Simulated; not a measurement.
# C₄H₁₀InN: a spread of methods and bases, part 2 of 2

Gaussian basis; the settings change from run to run. The steps go on from the part before.

## (7) B3LYP5/def2-TZVPD

This run has multiplicity 3.

in.yaml reads:

```yaml
crystal:
  periodic: [false, false, false]
  atoms:
    - {symbol: C, position_ang: [0.666672, -1.719062, 2.966827]}
    - {symbol: C, position_ang: [0.545149, -0.865306, 1.807491]}
    - {symbol: N, position_ang: [0.449956, -0.187632, 0.889281]}
    - {symbol: In, position_ang: [0.212505, 1.234647, -1.089288]}
    - {symbol: C, position_ang: [0.742136, -0.313508, -2.514447]}
    - {symbol: C, position_ang: [-1.884300, 1.686695, -0.759692]}
    - {symbol: H, position_ang: [-0.296828, -1.794508, 3.472877]}
    - {symbol: H, position_ang: [0.988780, -2.715199, 2.660103]}
    - {symbol: H, position_ang: [1.401573, -1.302081, 3.656909]}
    - {symbol: H, position_ang: [1.418682, 2.393727, -0.603799]}
    - {symbol: H, position_ang: [1.741085, -0.705456, -2.313515]}
    - {symbol: H, position_ang: [0.027155, -1.138066, -2.477736]}
    - {symbol: H, position_ang: [0.738933, 0.088370, -3.530695]}
    - {symbol: H, position_ang: [-2.490838, 0.779782, -0.806473]}
    - {symbol: H, position_ang: [-2.249377, 2.374843, -1.526252]}
    - {symbol: H, position_ang: [-2.034084, 2.160053, 0.212707]}
basis:
  gaussian: {orbitals: def2-TZVPD}
magnetization: {spin_polarized: true, initial_magnetization: 2}
hamiltonian: {xc: {name: B3LYP5}}
output: {forces: true}
```

Command:

```
> dft run in.yaml --threads 4 --pin off --events-out ev --progress --plain --max-ram 11315MiB
```

The program printed (excerpt; [...] marks lines left out):

```text
Functional definition: B3LYP5
  name "B3LYP5"
  cite "Stephens, Devlin, Chabalowski & Frisch, J. Phys. Chem. 98, 11623 (1994) doi:10.1021/j100096a001"
  cite "Becke, Phys. Rev. A 38, 3098 (1988) doi:10.1103/PhysRevA.38.3098"
  cite "Lee, Yang & Parr, Phys. Rev. B 37, 785 (1988) doi:10.1103/PhysRevB.37.785"
  cite "Vosko, Wilk & Nusair, Can. J. Phys. 58, 1200 (1980) doi:10.1139/p80-159"
[...]
1891 factors; their error is unknown
[...]
mean field -10967.50277034 eV, -403.0482927696 hartree, gradient 7.0e-7 eV, S^2 2.012238; 10 other end points of the search recorded, 0 dependent functions left out
[...]
reference -10967.50312650 eV, -403.0483058583 hartree; 32, 30 occupied and 299, 301 virtual orbitals, 1891 factors
Total energy: -10967.50312650 eV, -403.0483058583 hartree
Atom 0 at     0.666672    -1.719062     2.966827 Å, force     0.032648     0.068459    -0.030743 eV/Å
[...]
Atom 6 at    -0.296828    -1.794508     3.472877 Å, force    -0.099972    -0.017658     0.070566 eV/Å
Atom 7 at     0.988780    -2.715199     2.660103 Å, force     0.033290    -0.101067    -0.016188 eV/Å
Atom 8 at     1.401573    -1.302081     3.656909 Å, force    -0.026755    -0.078327     0.046058 eV/Å
Atom 9 at     1.418682     2.393727    -0.603799 Å, force     0.112461    -0.130870     0.324368 eV/Å
Atom 10 at     1.741085    -0.705456    -2.313515 Å, force     0.290233     0.304953     0.666022 eV/Å
Atom 11 at     0.027155    -1.138066    -2.477736 Å, force    -0.214798     0.130210     0.260501 eV/Å
Atom 12 at     0.738933     0.088370    -3.530695 Å, force    -0.246829     0.553453     0.327236 eV/Å
Atom 13 at    -2.490838     0.779782    -0.806473 Å, force     0.272735    -0.235974    -0.063318 eV/Å
Atom 14 at    -2.249377     2.374843    -1.526252 Å, force     0.634249    -0.112771    -0.260697 eV/Å
Atom 15 at    -2.034084     2.160053     0.212707 Å, force     0.672218     0.007209     0.412608 eV/Å
Dipole moment:     0.144906    -0.833339     1.164050 e Å
```

It took 62 s on 4 threads of Intel Xeon 6975P-C, shared host; peak memory 2.3 GiB.

Largest force 3.042 eV/Å, dipole 6.91 D, ⟨S²⟩ 2.012.

## (8) wB97/STO-3G

This run has atoms shaken by 0.03 Å.

in.yaml reads:

```yaml
crystal:
  periodic: [false, false, false]
  atoms:
    - {symbol: C, position_ang: [0.645437, -1.683914, 2.916686]}
    - {symbol: C, position_ang: [0.574682, -0.889001, 1.771312]}
    - {symbol: N, position_ang: [0.504894, -0.177784, 0.872865]}
    - {symbol: In, position_ang: [0.211618, 1.267094, -1.033996]}
    - {symbol: C, position_ang: [0.731253, -0.311399, -2.486452]}
    - {symbol: C, position_ang: [-1.895979, 1.716138, -0.761496]}
    - {symbol: H, position_ang: [-0.274551, -1.772997, 3.503207]}
    - {symbol: H, position_ang: [1.044429, -2.683177, 2.615476]}
    - {symbol: H, position_ang: [1.422227, -1.250825, 3.687551]}
    - {symbol: H, position_ang: [1.395179, 2.347661, -0.579898]}
    - {symbol: H, position_ang: [1.779450, -0.687388, -2.330154]}
    - {symbol: H, position_ang: [0.020426, -1.158783, -2.495133]}
    - {symbol: H, position_ang: [0.733894, 0.086048, -3.516835]}
    - {symbol: H, position_ang: [-2.478918, 0.791157, -0.786142]}
    - {symbol: H, position_ang: [-2.214708, 2.377454, -1.525129]}
    - {symbol: H, position_ang: [-2.064041, 2.110204, 0.209212]}
basis:
  gaussian: {orbitals: STO-3G}
hamiltonian: {xc: {name: wB97}}
output: {forces: true}
```

The command is unchanged.

The program printed (excerpt; [...] marks lines left out):

```text
Functional definition: wB97
  name "wB97"
  cite "Chai & Head-Gordon, J. Chem. Phys. 128, 084106 (2008) doi:10.1063/1.2834918"
  cite "Becke, J. Chem. Phys. 107, 8554 (1997) doi:10.1063/1.475007"
[...]
  # The coefficients of nought are those of the uniform gas.
[...]
      + integral(e_c_pw_opposite_spin*poly(b97_u_opposite, 1, cos1, cos2, cos3, cos4))
850 factors; integrals over basis functions are off by at most 5.2e-5 eV
297 factors; integrals over basis functions are off by at most 4.7e-6 eV
[...]
mean field -160432.66866889 eV, -5895.7918284130 hartree, gradient 3.9e-5 eV, S^2 0.000000; 0 other end points of the search recorded, 0 dependent functions left out
[...]
reference -160432.66865963 eV, -5895.7918280729 hartree; 45, 45 occupied and 17, 17 virtual orbitals, 850 factors
Total energy: -160432.66865963 eV, -5895.7918280729 hartree
[...]
Atom 6 at    -0.274551    -1.772997     3.503207 Å, force    -0.542108    -0.115396    -0.403735 eV/Å
Atom 7 at     1.044429    -2.683177     2.615476 Å, force    -0.496315     0.315091     0.419867 eV/Å
Atom 8 at     1.422227    -1.250825     3.687551 Å, force    -1.501619    -0.744986    -1.895489 eV/Å
Atom 9 at     1.395179     2.347661    -0.579898 Å, force    -1.117883    -1.000958    -0.431324 eV/Å
Atom 10 at     1.779450    -0.687388    -2.330154 Å, force    -1.173032     0.047967    -0.037496 eV/Å
Atom 11 at     0.020426    -1.158783    -2.495133 Å, force     0.495265     0.161685     0.116893 eV/Å
Atom 12 at     0.733894     0.086048    -3.516835 Å, force    -0.090419    -0.056533     0.282819 eV/Å
Atom 13 at    -2.478918     0.791157    -0.786142 Å, force    -0.206327     0.118176    -0.413786 eV/Å
Atom 14 at    -2.214708     2.377454    -1.525129 Å, force    -0.857081     0.982494    -0.817914 eV/Å
Atom 15 at    -2.064041     2.110204     0.209212 Å, force    -0.378397     1.078758     1.118925 eV/Å
Dipole moment:     0.178180    -0.735777     1.174261 e Å
```

Wall time 1.8 s (4 threads of Intel Xeon 6975P-C, shared host).

Largest force 6.304 eV/Å, dipole 6.71 D.

## (9) rPW86-PBE/def2-TZVPP

This run has D4 dispersion.

in.yaml reads:

```yaml
crystal:
  periodic: [false, false, false]
  atoms:
    - {symbol: C, position_ang: [0.666672, -1.719062, 2.966827]}
    - {symbol: C, position_ang: [0.545149, -0.865306, 1.807491]}
    - {symbol: N, position_ang: [0.449956, -0.187632, 0.889281]}
    - {symbol: In, position_ang: [0.212505, 1.234647, -1.089288]}
    - {symbol: C, position_ang: [0.742136, -0.313508, -2.514447]}
    - {symbol: C, position_ang: [-1.884300, 1.686695, -0.759692]}
    - {symbol: H, position_ang: [-0.296828, -1.794508, 3.472877]}
    - {symbol: H, position_ang: [0.988780, -2.715199, 2.660103]}
    - {symbol: H, position_ang: [1.401573, -1.302081, 3.656909]}
    - {symbol: H, position_ang: [1.418682, 2.393727, -0.603799]}
    - {symbol: H, position_ang: [1.741085, -0.705456, -2.313515]}
    - {symbol: H, position_ang: [0.027155, -1.138066, -2.477736]}
    - {symbol: H, position_ang: [0.738933, 0.088370, -3.530695]}
    - {symbol: H, position_ang: [-2.490838, 0.779782, -0.806473]}
    - {symbol: H, position_ang: [-2.249377, 2.374843, -1.526252]}
    - {symbol: H, position_ang: [-2.034084, 2.160053, 0.212707]}
basis:
  gaussian: {orbitals: def2-TZVPP}
hamiltonian: {xc: {name: rPW86-PBE}, dispersion: d4}
output: {forces: true}
```

The command is unchanged.

The program printed (excerpt; [...] marks lines left out):

```text
Functional definition: rPW86-PBE
  name "rPW86-PBE"
  cite "Murray, Lee & Langreth, J. Chem. Theory Comput. 5, 2754 (2009) doi:10.1021/ct900365q"
  cite "Perdew, Burke & Ernzerhof, Phys. Rev. Lett. 77, 3865 (1996) doi:10.1103/PhysRevLett.77.3865"
  parent pbe
[...]
1853 factors; their error is unknown
[...]
mean field -10995.69554545 eV, -404.0843581452 hartree, gradient 9.2e-6 eV, S^2 0.000000; 0 other end points of the search recorded, 0 dependent functions left out
[...]
reference -10995.69571324 eV, -404.0843643112 hartree; 31, 31 occupied and 314, 314 virtual orbitals, 1853 factors
Total energy: -10996.02752365 eV, -404.0965581191 hartree
Atom 0 at     0.666672    -1.719062     2.966827 Å, force     0.004265    -0.029490     0.039761 eV/Å
Atom 1 at     0.545149    -0.865306     1.807491 Å, force     0.092590    -0.674311     0.910687 eV/Å
[...]
Atom 6 at    -0.296828    -1.794508     3.472877 Å, force    -0.086698    -0.033218     0.082879 eV/Å
Atom 7 at     0.988780    -2.715199     2.660103 Å, force     0.033806    -0.119428     0.006701 eV/Å
Atom 8 at     1.401573    -1.302081     3.656909 Å, force     0.072566     0.013328     0.099617 eV/Å
Atom 9 at     1.418682     2.393727    -0.603799 Å, force     0.139745     0.128300     0.062586 eV/Å
Atom 10 at     1.741085    -0.705456    -2.313515 Å, force     0.084626    -0.034613     0.017088 eV/Å
Atom 11 at     0.027155    -1.138066    -2.477736 Å, force    -0.062517    -0.069748     0.005114 eV/Å
Atom 12 at     0.738933     0.088370    -3.530695 Å, force    -0.002088     0.040495    -0.083075 eV/Å
Atom 13 at    -2.490838     0.779782    -0.806473 Å, force    -0.049069    -0.076716    -0.003747 eV/Å
Atom 14 at    -2.249377     2.374843    -1.526252 Å, force    -0.024298     0.056327    -0.065397 eV/Å
Atom 15 at    -2.034084     2.160053     0.212707 Å, force    -0.014001     0.038583     0.081014 eV/Å
Dipole moment:     0.072769    -0.878845     1.112734 e Å
```

Run time: 5.5 s. Hardware: 4 threads of Intel Xeon 6975P-C, shared host; peak memory 0.6 GiB.

Largest force 1.302 eV/Å, dipole 6.82 D.

## (10) The runs in one table

| level | charge | multiplicity | geometry | functions | energy (eV) | time |
| --- | --- | --- | --- | --- | --- | --- |
| SPW92/def2-TZVPP | 0 | 1 | shaken | 345 | -10907.033 | 2.2 s |
| B3LYP5/def2-TZVP | 0 | 1 | relaxed | 265 | -10972.602 | 3.3 s |
| SPW92/def2-TZVP | 0 | 3 | relaxed | 265 | -10909.294 | 21 s |
| B97M-V/ANO-RCC-VTZP | 0 | 1 | relaxed | 358 | -165804.440 | 25 s |
| PBEsol/def2-SVP | 0 | 1 | relaxed | 146 | -10931.022 | 3.6 s |
| B3LYP5/def2-TZVPD | 0 | 3 | relaxed | 331 | -10967.503 | 62 s |
| wB97/STO-3G | 0 | 1 | shaken | 62 | -160432.669 | 1.8 s |
| rPW86-PBE/def2-TZVPP | 0 | 1 | relaxed | 345 | -10996.028 | 5.5 s |

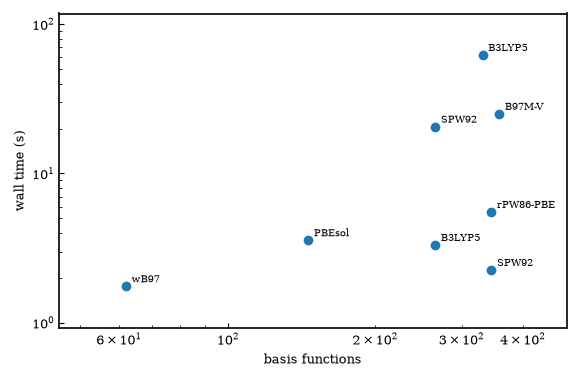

Wall time against the number of basis functions (shared host).

## (11) What came out

The summary covers parts 1 to 2.

| quantity | value |
| --- | --- |
| runs | 8 |
| quickest | wB97/STO-3G, 1.8 s |
| slowest | B3LYP5/def2-TZVPD, 62 s |
| spread of total energies, same state and geometry | 154873.4 eV |
| dipole, same state and geometry | 6.82 to 7.00 D |

What this shows: B3LYP5/def2-TZVPD took 35 times as long as wB97/STO-3G. The jobs differ in tasks and options as well as level. Total energies at one charge and spin differ by 154873 eV between levels, so only differences within one level mean anything. Some of these runs are scalar-relativistic and others not, which shifts the totals of all-electron atoms past neon by several eV an atom and more; core potentials, where a basis has them, take the core out of the total altogether. At the PBE0-D4/def2-TZVP geometry and in the same state, the sound runs without point charges leave forces up to 1.30 eV/Å (rPW86-PBE/def2-TZVPP), against 21.2 eV/Å where the atoms were moved. At that geometry and state the dipole changes by 3 % between the lowest and highest value.
